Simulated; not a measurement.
**Bi2Se3 (Paraguanajuatite): G0W0 under other settings**

Aim: change settings of a G0W0 run on Bi2Se3 (Paraguanajuatite) and see what moves.

Program: an electronic-structure code. Level of theory: G0W0 on PBE, plane waves, PAW. Results are calculated unless marked as measured.

## (1) Starting point

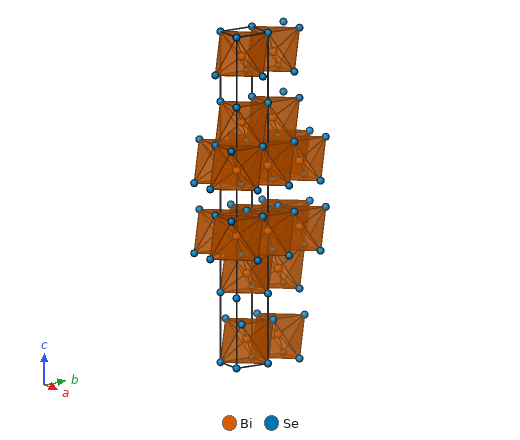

Start, viewed slightly off an axis; bismuth orange, selenium blue. 1×2×1 cells are drawn. This picture shows the conventional cell, with its axes. Bonds to atoms that aren't drawn are left out. Some periodic images of atoms are drawn too.

As a file:

```cif
data_structure
_symmetry_space_group_name_H-M 'R-3m:H'
_symmetry_Int_Tables_number 166
_cell_length_a 4.1430
_cell_length_b 4.1430
_cell_length_c 28.6360
_cell_angle_alpha 90.000
_cell_angle_beta 90.000
_cell_angle_gamma 120.000
_cell_volume 425.67
loop_
_atom_site_label
_atom_site_type_symbol
_atom_site_symmetry_multiplicity
_atom_site_Wyckoff_symbol
_atom_site_fract_x
_atom_site_fract_y
_atom_site_fract_z
_atom_site_occupancy
Bi1 Bi 6 c 0.66667 0.33333 0.73413 1
Se1 Se 3 a 0.00000 0.00000 0.00000 1
Se2 Se 6 c 0.33333 0.66667 0.87837 1
```

The cell and positions come from the Crystallography Open Database and are kept as given unless a step says otherwise. Spin-orbit coupling is left out unless a step names it. The default PAW set here is soft_2. Its files were made with PBE.

## (2) The base run: 4×4×4 mesh, 149 empty bands, screening to 60 eV

G0W0 replaces the xc potential by the self-energy, built once from these orbitals. Only a window of levels is corrected, while the sums run over the empty bands that the input names.

File input.yaml:

```yaml
crystal:
  lattice:
    - [2.0715, 1.1959810826, 9.5453333333]
    - [-2.0715, 1.1959810826, 9.5453333333]
    - [0.0, -2.3919621653, 9.5453333333]
  atoms:
    - { symbol: Bi, position: [0.4008, 0.4008, 0.4008] }
    - { symbol: Bi, position: [0.5992, 0.5992, 0.5992] }
    - { symbol: Se, position: [0.0, 0.0, 0.0] }
    - { symbol: Se, position: [0.2117, 0.2117, 0.2117] }
    - { symbol: Se, position: [0.7883, 0.7883, 0.7883] }
kpoints:
  mp_grid: { grid: [4, 4, 4] }
hamiltonian:
  xc: pbe
scf:
  occupations: { method: fixed }
gw:
  n_empty_bands: 149
  ecut_chi: 60
  qp_bands: [v2, c2]
  qp_kpoints: band_edges
  screening: { model: contour_deformation }
```

Run with:

```sh
> dft run input.yaml --threads 3 --pin off --max-ram 92160MiB --backend cuda --events-out ev --progress --plain --runs-dir out --devices 1 --max-vram 13GiB  # rebuilt from the run's record
```

Numbers of over 12 decimals in the logs are rounded to 6 here.

The log of the run:

```text
GPUs: using 1 of 1 available (devices: 1).
Engine: dft, x86_64-unknown-linux-gnu
Pseudopotentials: kind: paw
Pseudopotential: Bi, paw, valence charge 15, recommended cutoff 420 eV (normal), Bi.paw
Pseudopotential: Se, paw, valence charge 16, recommended cutoff 420 eV (normal), Se.paw
Functional definition: PBE
  parameter kappa = 0.804
  parameter beta = 0.066725
  exchange = pbe_x(kappa = kappa, mu = beta*pi^2/3)
  correlation = pbe_c(beta = beta)
device memory: the entry about to start is reckoned to put 4.7 GiB on a device that reports 58.8 GiB free (of which the cap on the GPU budget leaves the run 13.0 GiB)
GPU FFT provider: cuFFT
GPU libraries: cuBLAS 13.8.2, cuFFT 12.4.0, cuSOLVER 12.3.4
Crystal: 5 atoms, lattice volume = 141.890 Å³
Basis set: ecut = 420 eV, 2743 PW (Γ)
Bands: 47, of which v1, the nominal top of the filled ones, is band 39 counted from 1 (38 counted from 0)
Symmetry: 12 space group operations
Space group: R-3m (ITA 166), of the structure as read, at distance tolerance 5.2e-5 Å
k-points: 13 of 64
Non-local potential: Bi, projectors of the file, l = 0: 2, l = 1: 2, l = 2: 2, l = 3: 2
Non-local potential: Se, projectors of the file, l = 0: 2, l = 1: 2, l = 2: 3, l = 3: 1
PAW form: soft (Blöchl's): semilocal exchange-correlation on the pseudo side does not see the compensation charge
PAW one-centre angular grid: Bi, 590 points (default); XC on 64 Gauss nodes
PAW one-centre angular grid: Se, 590 points (default); XC on 64 Gauss nodes
Initial density: superposition of atomic densities (neutral atoms: chi_scale 0, normalization atom), corrected by the library's trained network
Initial wavefunctions: pseudopotential atomic-orbital guess
GPU buffer pool allocated for 373248 grid points (all kernels)
GPU transforms: local potential and band sums: pruned to the plane-wave sphere, on 72×72×72
Functional: x = pbe(κ = 0.804, μ = 0.219515), c = pbe(β = 0.066725)
SCF iter   1: F=—  HF=-41202.230865 eV  |F-HF|=—  |Δ(HF+E_count)|=         —  Δρ=1.34e-3  dr2=5.62e-3  ethr=1.77e-3  ⟨swp⟩=5.0  Hψ=1969  notcnv=0  defer=72
preconditioner: auto → Resta (q_TF=auto, 2.469 Å⁻¹)  ε∞=4.1  [insulator: Δε(μ)=0.207 eV  Ē_g=9.374 eV  n_scr=36 (ndim 8)  ℏωp=16.5 eV  f_vac=0.032  ε∞_Penn≈4.1]
SCF iter   2: F=—  HF=-41202.229022 eV  |F-HF|=—  |Δ(HF+E_count)|=   1.84e-3  Δρ=6.52e-4  dr2=7.57e-4  ethr=7.21e-6  ⟨swp⟩=2.9  Hψ=1071  notcnv=0  defer=75
SCF iter   3: F=—  HF=-41202.229117 eV  |F-HF|=—  |Δ(HF+E_count)|=   9.47e-5  Δρ=3.30e-4  dr2=1.80e-4  ethr=9.70e-7  ⟨swp⟩=2.2  Hψ=791  notcnv=0  defer=75
SCF iter   4: F=—  HF=-41202.229230 eV  |F-HF|=—  |Δ(HF+E_count)|=   1.14e-4  Δρ=1.25e-4  dr2=2.85e-5  ethr=2.30e-7  ⟨swp⟩=2.2  Hψ=976  notcnv=0  defer=50
[...]
conduction bottom: of the k-points left out ik 1 came nearest to being solved in a further pass, in band 40 (counted from 1, as in the quasiparticle table): it holds the edge there only if its correction is more favourable than any solved in that band by at least 0.982 eV; those differ by 0.179 eV
  `?` marks the rows in doubt; gw_qp.tsv's column doubts and the gw_qp event give each row's grounds
    ik  band        ε_KS         Σx   Σc(E_QP)       V_xc       Z   E_QP_lin       E_QP  E_QP is
     0    38      7.8651   -17.1240     2.1386   -14.8963  0.7226     7.7753     7.7760  root
     0    39      9.0726   -16.2906     0.7854   -15.5947  0.7417     9.1615     9.1622  root
     0    40      9.3009    -9.9986    -2.5907   -12.7919  0.7706     9.5211     9.5035  root ?
     0    41     10.4736    -9.9486    -2.9998   -13.3144  0.7564    10.7729    10.8396  root ?
     2    38      7.8393   -17.0962     2.1283   -14.8731  0.7251     7.7438     7.7445  root
     2    39      8.5170   -16.4360     1.2650   -15.1811  0.7424     8.5269     8.5269  root
     2    40      9.9203    -9.8142    -2.8962   -12.9294  0.7673    10.1794    10.1393  root ?
     2    41     11.0006   -10.0817    -3.0659   -13.5222  0.7545    11.3273    11.3753  root ?
     4    38      8.1046   -16.3266     1.5291   -14.7738  0.7159     8.0809     8.0809  root
     4    39      8.1688   -16.6734     1.7253   -14.9172  0.7171     8.1378     8.1379  root
     4    40     10.9345   -10.3758    -3.0271   -13.7848  0.7447    11.2643    11.3164  root ?
     4    41     11.0982   -10.5148    -3.1568   -14.0678  0.7334    11.4561    11.4944  root ?
     6    38      7.4374   -16.8487     2.3644   -14.3724  0.6909     7.3231     7.3256  root
     6    39      8.0735   -16.5230     1.6056   -14.8737  0.7377     8.0298     8.0299  root
     6    40     10.4159    -9.9552    -2.9961   -13.1649  0.7471    10.6596    10.6295  root ?
     6    41     11.0349    -9.6119    -3.1283   -13.1057  0.7577    11.3311    11.4004  root ?
     7    38      7.7944   -17.0656     2.1715   -14.8024  0.7186     7.7018     7.7027  root
     7    39      8.8021   -15.4275     0.7053   -14.7918  0.7357     8.8711     8.8717  root
     7    40      9.5571   -10.8978    -2.4506   -13.5526  0.7448     9.7840     9.7614  root ?
     7    41     10.6046   -10.0479    -3.0507   -13.4623  0.7473    10.9095    10.9683  root ?
     8    38      7.9593   -16.8939     1.8514   -14.9961  0.7388     7.9127     7.9130  root
     8    39      8.8075   -16.7371     1.2376   -15.5553  0.7420     8.8630     8.8634  root
     8    40      9.9529    -9.8978    -2.8387   -13.0985  0.7678    10.2347    10.3149  root ?
     8    41     10.9994   -10.2570    -3.1239   -13.7608  0.7508    11.3451    11.3793  root ?
    12    38      7.6981   -17.0173     2.2532   -14.6664  0.7117     7.5991     7.6004  root
    12    39      8.6222   -15.8052     1.0984   -14.7460  0.7266     8.6611     8.6615  root
    12    40      9.7111   -10.5930    -2.7413   -13.5450  0.7337     9.9510     9.9218  root ?
    12    41     10.7810   -10.1928    -3.1285   -13.6828  0.7309    11.0924    11.1424  root ?
[key lines of the parts left out:]
SCF converged after 7 iterations
Free energy (F): -41202.229253 eV
Fermi energy:    9.072591 eV
```

Elapsed: 13 s, on 1 × NVIDIA H100 80GB HBM3 (shared by 6 runs) with 3 threads of AMD EPYC 7R13 (Zen 3), shared host; peak memory 1.3 GiB; 23 s of CPU time.

Numbers from this step:

```yaml
bands_summed: 188
rpa_eps_infinity_on_this_mesh_eigenvalues: 21.26, 21.26, 51.44
plane_waves_in_the_screening_matrix: 157
q_points_in_the_mesh: 64
g0w0_gap_on_the_mesh: 0.3414 eV
k_of_the_valence_top: 0, 0, 0
k_of_the_conduction_bottom: 0, 0, 0
starting_gap_on_the_mesh: 0.2284 eV
z_at_the_valence_top: 0.7417
z_at_the_conduction_bottom: 0.7706
least_direct_g0w0_gap_on_the_computed_points: 0.3414 eV
```

The gap on the mesh goes from 0.23 eV to 0.34 eV, a correction of +0.11 eV. The program marks an edge row as in doubt. Between the two edge states, bare exchange in place of the xc potential would open the gap by 3.49 eV, and correlation takes back 3.38 eV.

## (3) Variant: norm-conserving files, smooth pair densities

This step: G0W0 on PBE, plane waves, norm-conserving pseudopotentials.

Edit input.yaml of step 2 so:

```diff
@@ -15,2 +15,3 @@
   xc: pbe
+  pseudopotentials: { kind: nc }
 scf:
@@ -18,4 +19,4 @@
 gw:
-  n_empty_bands: 149
-  ecut_chi: 60
+  n_empty_bands: 230
+  ecut_chi: 80
   qp_bands: [v2, c2]
@@ -23 +24,2 @@
   screening: { model: contour_deformation }
+  pair_densities: pseudo
```

The log of the run:

```text
GPUs: using 1 of 1 available (devices: 1).
[...]
GPU FFT provider: cuFFT
GPU libraries: cuBLAS 13.8.2, cuFFT 12.4.0, cuSOLVER 12.3.4
Crystal: 5 atoms, lattice volume = 141.890 Å³
Basis set: ecut = 1170.089609 eV, 12917 PW (Γ)
Bands: 47, of which v1, the nominal top of the filled ones, is band 39 counted from 1 (38 counted from 0)
[... 1 set-up line as in the run before ...]
[...]
k-points: 13 of 64
[...]
GPU buffer pool allocated for 1728000 grid points (all kernels)
[...]
SCF iter   1: F=—  HF=-14351.554260 eV  |F-HF|=—  |Δ(HF+E_count)|=         —  Δρ=3.26e-2  dr2=6.21e0  ethr=3.10e-3  ⟨swp⟩=5.0  Hψ=1934  notcnv=0  defer=70
[...]
SCF iter   9: F=-14350.724582 eV  HF=-14350.724582 eV  |F-HF|=3.82e-8  |Δ(HF+E_count)|=   7.84e-7  Δρ=3.61e-6  dr2=2.19e-8  ethr=1.28e-10  ⟨swp⟩=12.8  Hψ=2640  notcnv=0
SCF 1 converged in 9 iterations: F = -14350.724582 eV  dr2 = 2.19e-8
[...]
NSCF: frozen V_eff on 13 k-points
[...]
G₀W₀ screening: q 1/13
[... further progress lines ...]
[...]
SCF converged after 9 iterations
Free energy (F): -14350.724582 eV
[...]
Internal energy: -14350.724582 eV  (E = F + TS)
E sigma→0 (E₀):  -14350.724582 eV
Fermi energy:    9.434529 eV
[...]
--- Band table (eV; the first three rows and the last of 13) ---
  k-point 0: bands = [... 35 lower, 7.5656, 8.2295, 8.2295, 9.4345, 9.6566, 10.8278, 10.8278, 11.5643, ... 4 higher]
  k-point 1: bands = [... 35 lower, 7.5926, 8.1908, 8.2850, 8.9082, 10.6383, 11.3796, 11.6144, 12.2028, ... 4 higher]
  k-point 2: bands = [... 35 lower, 6.4405, 7.2874, 8.2039, 8.8789, 10.2748, 11.3532, 12.4021, 12.5777, ... 4 higher]
  k-point 12: bands = [... 35 lower, 7.8888, 8.0614, 8.0614, 8.9856, 10.0686, 11.1355, 11.1355, 11.4960, ... 4 higher]
[...]
0    38      8.2295   -16.6328     2.4082   -13.4148  0.7198     7.4329     7.4198  root
     0    39      9.4345   -15.6245     1.0843   -13.7791  0.7379     8.6433     8.6733  root
     0    40      9.6566    -9.1812    -2.2674   -11.1054  0.7673     9.3175     9.3134  root
     0    41     10.8278    -8.9640    -2.6762   -11.3804  0.7529    10.5717    10.5680  root
     2    38      8.2039   -16.6239     2.3968   -13.3992  0.7219     7.3935     7.3761  root
     2    39      8.8789   -15.7520     1.5386   -13.4410  0.7388     8.0785     8.1064  root
     2    40     10.2748    -9.0005    -2.5628   -11.2662  0.7639     9.9816     9.9777  root
     2    41     11.3532    -9.1691    -2.7435   -11.6473  0.7509    11.0915    11.0878  root
[...]
8    39      9.1675   -16.1166     1.5612   -13.7625  0.7384     8.3318     8.3746  root ?
[...]
12    38      8.0614   -16.5873     2.5384   -13.2479  0.7081     7.2735     7.2603  root
    12    39      8.9856   -15.1488     1.4274   -12.9786  0.7229     8.2654     8.2428  root
    12    40     10.0686    -9.9178    -2.4241   -11.9400  0.7308     9.6783     9.6667  root
    12    41     11.1355    -9.2267    -2.7672   -11.7151  0.7264    10.8647    10.8567  root
```

Elapsed: 58 s, on 1 × NVIDIA H100 80GB HBM3 (shared by 6 runs) with 3 threads; peak memory 2.2 GiB.

The G0W0 gap on the mesh is 0.640 eV.

Against the base:

```tsv
setting	base	variant
files	default PAW	norm-conserving
empty bands	149	230
screening cutoff (eV)	60	80
pair densities	-	pseudo
```

```tsv
quantity	variant	base
starting gap on the mesh	0.222	0.228
G0W0 gap on the mesh	0.640	0.341
least direct G0W0 gap on the computed points	0.640	0.341
Z at the valence top	0.738	0.742
Z at the conduction bottom	0.767	0.771
```

## (4) Summary of results

```json
{
  "base": "0.34 eV, 13 s",
  "norm-conserving files, smooth pair densities": "0.64 eV, 58 s"
}
```

Norm-conserving files, smooth pair densities: the gap moves by +0.30 eV and the time by a factor of 4.6 (the plane-wave cutoff goes from 420 to 1170.09 eV). The variant differs from the base in files, empty bands, screening cutoff and pair densities together, so the change can't be laid to one of them. All runs here use a coarse mesh and modest cutoffs; they test settings and are not final values. The RPA ε∞ on this mesh reaches over 25; with a narrow direct gap a coarse mesh can overstate it, and the correction is then too small. The many-body steps are scalar-relativistic: spin-orbit coupling is not in them. The program marks a band-edge row as in doubt, so the gap is less sure than its digits.

[Paths, hosts, dates, memory and timing lines, banners, echoed tables and standing remarks are left out of the program output.]

[Logs are printed without paths, hosts, clocks, repeated set-up lines and the standing remarks that a program may print on its own settings, such as how far it seeks lower states.]

[Runs of the session that timed out or met a known fault of the program may be left out.]

[Cells called generated may have been cut or substituted from an entry of the Crystallography Open Database or the Materials Project.]

[Hosts, paths, dates, database ids (printed as entryN), source tags and the programs' standing remarks are cut or masked in the printed files.]
